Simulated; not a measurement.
# Band structure of MgO by PBEsol and LDA

MgO in the hexagonal space group P6₃/mmc, with a = 3.494 Å and c = 4.194 Å. The same cell and path were run with PBEsol and LDA. Each set has its zero at its own valence-band top.

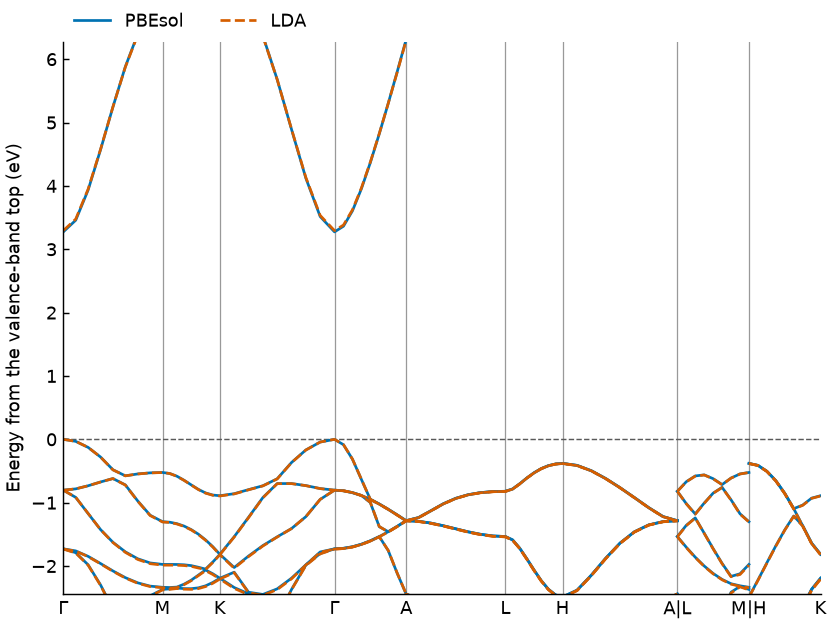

| functional | gap on the path (eV) | smallest vertical gap (eV) | valence top | conduction bottom |
| --- | --- | --- | --- | --- |
| PBEsol | 3.27 | 3.27 | Γ | Γ |
| LDA | 3.29 | 3.29 | Γ | Γ |

LDA gives the widest gap on this path, 3.29 eV, and PBEsol the narrowest, 3.27 eV: 0.02 eV apart. Both band edges stay at the same points. This is not the usual form of MgO, which has the space group Fm3̄m.

Unless a measurement is named, the values are calculated.

What the underlying runs cost (MgO, 4 atoms, k-mesh 9×9×6, cutoff 420 eV), all on 2 threads of Arm Neoverse N1, shared host:

| run | level | dense mesh | wall time |
| --- | --- | --- | --- |
| cell relaxation | PBEsol | – | 4.3 s |
| SCF, dense-mesh levels and bands, from a saved state | PBEsol | 21×21×14 | 14 s |
| SCF | LDA | – | 2.1 s |
| SCF, dense-mesh levels and bands, from a saved state | LDA | 21×21×14 | 14 s |
